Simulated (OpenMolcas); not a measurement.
**Run report: V⁴⁺, multiconfigurational calculation**

- system: V⁴⁺, among 6 point charges of −2 e at 1.51 Å, trigonal antiprism (D3d), axial distortion 0.88, whose field is part of the energies.
- method: state-averaged CASSCF, active space 1 electron in the shell 3d, basis ANO-RCC-VDZP, DKH2 scalar Hamiltonian, spin-orbit coupling by RASSI with atomic mean-field integrals (OpenMolcas)

The program's output (extracts):
```
--- SEWARD ---
Basis set label: V.ANO-RCC...5S4P2D1F.

      Electronic valence basis set:
      ------------------
      Associated Effective Charge  23.000000 au
      Associated Actual Charge     23.000000 au
      Nuclear Model: Point charge

      Shell  nPrim  nBasis  Cartesian Spherical Contaminant
         s      21       5        X
         p      15       4        X
         d      10       2                 X
         f       6       1                 X
                  Relativistic Douglas-Kroll-Hess integrals:
                    - DKH order of Hamiltonian: 2
                    - DKH order of Properties : 0
                  Atomic mean-field integrals
--- RASSCF ---
Wave function specifications:
      -----------------------------

      Number of closed shell electrons          18
      Number of electrons in active shells       1
      Max number of holes in RAS1 space          0
      Max nr of electrons in RAS3 space          0
      Number of inactive orbitals                9
      Number of active orbitals                  5
      Number of secondary orbitals              20
      Spin quantum number                      0.5
      State symmetry                             1
Orbital specifications:
      -----------------------

      Symmetry species                           1   2
                                                ag  au
      Frozen orbitals                            0   0
      Inactive orbitals                          3   6
      Active orbitals                            5   0
      RAS1 orbitals                              0   0
      RAS2 orbitals                              5   0
      RAS3 orbitals                              0   0
      Secondary orbitals                         7  13
      Deleted orbitals                           0   0
      Number of basis functions                 15  19
      Number of CSFs                             5
      Number of root(s) required                 5
      Iter CI   SX   CI       RASSCF       Energy    max ROT     max BLB   max BLB  Level Ln srch  Step   QN
          iter iter root      energy       change     param      element    value   shift minimum  type update
 Nr of preliminary CI iterations:   1
        1   1    8    0  -961.28782606    0.00E+00  -3.52E-01*   6  12 2 -5.93E-01*  0.10   0.00    SX    NO
        2   1    7    0  -961.51886202   -2.31E-01* -6.78E-02    5  11 2  8.02E-02*  0.25   0.00    SX    NO
        3   1    7    0  -961.52191293   -3.05E-03*  3.55E-02    6   9 2  9.41E-03*  0.20   0.00    SX    NO
        4   1    6    0  -961.52214473   -2.32E-04* -1.43E-02    5  11 2  5.03E-03*  0.22   0.00    SX    NO
        5   1    6    0  -961.52217973   -3.50E-05* -4.20E-03    6  12 2 -1.69E-03*  0.21   0.71    QN   YES
        6   1    5    0  -961.52218672   -6.99E-06*  7.33E-05    6   9 2  1.56E-04*  0.22   1.02    QN   YES
        7   1    4    0  -961.52218673   -1.30E-08* -1.19E-05    6   9 2  3.01E-05   0.22   1.18    QN   YES
        8   1    3    0  -961.52218674   -4.78E-10   3.62E-06    6  12 2 -7.64E-07   0.22   0.99    QN   YES
      Convergence after  8 iterations
        9   1    3    0  -961.52218674   -1.59E-12   3.62E-06    6  13 1 -9.77E-08   0.22   0.99    QN   YES
      Natural orbitals and occupation numbers for root  1
      sym 1:  -0.000000  -0.000000  -0.000000  -0.000000   1.000000
      Natural orbitals and occupation numbers for root  2
      sym 1:   1.000000   0.000000   0.000000  -0.000000   0.000000
      Natural orbitals and occupation numbers for root  3
      sym 1:  -0.000000   0.000000   1.000000  -0.000000   0.000000
::    RASSCF root number  1 Total energy:   -961.57067557
::    RASSCF root number  2 Total energy:   -961.57067555
::    RASSCF root number  3 Total energy:   -961.51657028
::    RASSCF root number  4 Total energy:   -961.47650618
::    RASSCF root number  5 Total energy:   -961.47650610
--- RASSI ---
SPIN-FREE ENERGIES:
  (Shifted by EMIN (a.u.) =       -961.5706755701)

 SF State       Relative EMIN(au)   Rel lowest level(eV)    D:o, cm**(-1)      L_eff

     1             0.0000000000        0.0000000000              0.0000         2.0
     2             0.0000000243        0.0000006623              0.0053         2.0
     3             0.0541052915        1.4722799852          11874.7389         2.0
     4             0.0941693924        2.5624797096          20667.7927         2.0
     5             0.0941694654        2.5624816949          20667.8087         2.0
     Dipole printing threshold changed to   1.00000000E+00
Eigenvalues of complex Hamiltonian:
   -----------------------------------
  (Shifted by EMIN (a.u.) =       -961.5706755701)

 SO State       Relative EMIN(au)   Rel lowest level(eV)    D:o, cm**(-1)     J-value

     1            -0.0008689029        0.0000000000              0.0000         1.2
     2            -0.0008689029        0.0000000000              0.0000         1.2
     3             0.0008485241        0.0467335699            376.9317         1.2
     4             0.0008485241        0.0467335699            376.9317         1.2
     5             0.0540670686        1.4948839394          12057.0521         2.1
     6             0.0540670686        1.4948839394          12057.0521         2.1
     7             0.0938217730        2.5766645558          20782.2012         1.8
     8             0.0938217730        2.5766645558          20782.2012         1.8
     9             0.0945757109        2.5971802502          20947.6714         1.8
    10             0.0945757109        2.5971802502          20947.6714         1.8
Weights of the five most important spin-orbit-free states for each spin-orbit state.

 SO State  Total energy (au)           Spin-free states, spin, and weights
 -------------------------------------------------------------------------------------------------------
    1        -0.000869       1 0.5  0.4999    2 0.5  0.4999    5 0.5  0.0001    4 0.5  0.0001    3 0.5  0.0000
    2        -0.000869       1 0.5  0.4999    2 0.5  0.4999    5 0.5  0.0001    4 0.5  0.0001    3 0.5  0.0000
    3         0.000849       2 0.5  0.5000    1 0.5  0.4999    3 0.5  0.0001    4 0.5  0.0000    5 0.5  0.0000
    4         0.000849       2 0.5  0.5000    1 0.5  0.4999    3 0.5  0.0001    4 0.5  0.0000    5 0.5  0.0000
    5         0.054067       3 0.5  0.9989    4 0.5  0.0005    5 0.5  0.0005    1 0.5  0.0000    2 0.5  0.0000
    6         0.054067       3 0.5  0.9989    4 0.5  0.0005    5 0.5  0.0005    1 0.5  0.0000    2 0.5  0.0000
    7         0.093822       4 0.5  0.4995    5 0.5  0.4994    3 0.5  0.0010    2 0.5  0.0000    1 0.5  0.0000
    8         0.093822       4 0.5  0.4995    5 0.5  0.4994    3 0.5  0.0010    2 0.5  0.0000    1 0.5  0.0000
    9         0.094576       5 0.5  0.5000    4 0.5  0.4999    1 0.5  0.0001    2 0.5  0.0001    3 0.5  0.0000
   10         0.094576       5 0.5  0.5000    4 0.5  0.4999    1 0.5  0.0001    2 0.5  0.0001    3 0.5  0.0000
 -------------------------------------------------------------------------------------------------------
```

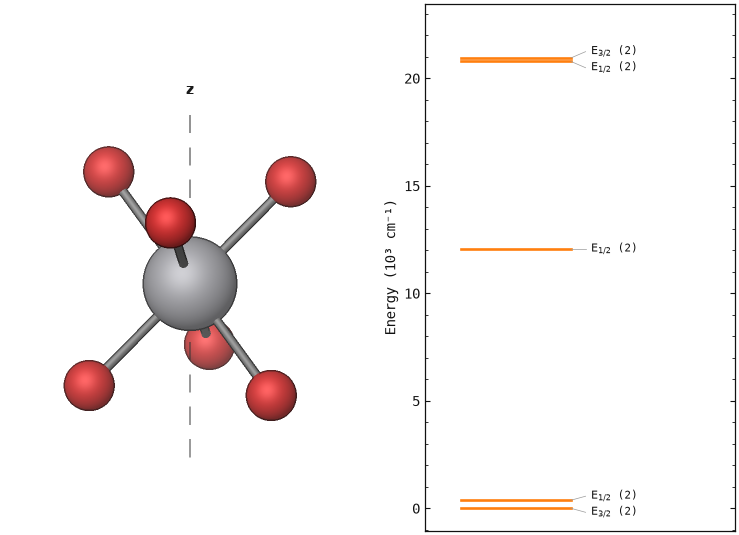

**Figure 1.** V⁴⁺ (3d) among 6 point charges of −2 e at 1.51 Å, arranged as: trigonal antiprism (D3d), axial distortion 0.88, with its levels. Labels give the representation in O, Td, D4 or D3 as the site allows (double group for half-integer spin) where it could be assigned and, in brackets, the degeneracy; spin-free states, where drawn, share the zero of the spin-orbit levels. The ground level is E₃/₂, a Kramers doublet, 100 % from states of spin multiplicity 2. Its principal g values are 0.00, 0.00 and 1.40, easy-axis. The next level lies at 377 cm⁻¹ (E₁/₂).

Input file:
```
&GATEWAY
Coord
1

V 0.0 0.0 0.0
Basis=ANO-RCC-VDZP
Group=XYZ
NoMove
AngMom=0.0 0.0 0.0
AMFI
XField
3 Angstrom 0
0.000000 1.125095 1.007106 -2.000000
0.974361 -0.562547 1.007106 -2.000000
0.974361 0.562547 -1.007106 -2.000000
&SEWARD
&RASSCF
FileOrb=start.orb
Symmetry=1
Spin=2
nActEl=1 0 0
Inactive=3 6
Ras2=5 0
CIRoot=5 5 1
SDav=5
CIMx=300
Iter=120 100
PrWF=0.3
OrbListing=Nothing
MaxOrb=0
SupSym
1
10 4 5 6 7 8 11 12 13 14 15
0
>>> COPY $Project.JobIph JOB001
&RASSI
NrOfJobIphs=1 5
1 2 3 4 5
IphNames
JOB001
EJob
SpinOrbit
DIPRint=1.0
SOCoupling=1000.0
Subsets=2
Property=9
'ANGMOM' 1 'ANGMOM' 2 'ANGMOM' 3 'MLTPL  1' 1 'MLTPL  1' 2 'MLTPL  1' 3
'AMFI' 1 'AMFI' 2 'AMFI' 3
SOProperty=3
'ANGMOM' 1 'ANGMOM' 2 'ANGMOM' 3
```

The file start.orb holds starting orbitals from an earlier step. A driver script formed the levels outside the program, from RASSI's spin-orbit matrix and the active-space energies, averaged over the components of each term or state.

Run as:
```bash
OMP_NUM_THREADS=1 MOLCAS_MEM=1689 MOLCAS_PROJECT=a pymolcas a.inp > a.log  # once for each step of the input, in one work folder
```

Key numbers:

- outcome: converged
- energy of the lowest spin-free term: −961.57068 hartree
- energy of the lowest spin-orbit level: −961.57154 hartree
- largest spread among components of a term: 0.0 cm⁻¹
- hardware: 1 CPU thread, shared host
- wall time: 1.7 s

Remarks:

Limits: point charges lack covalency, field too small at true ligand charges.
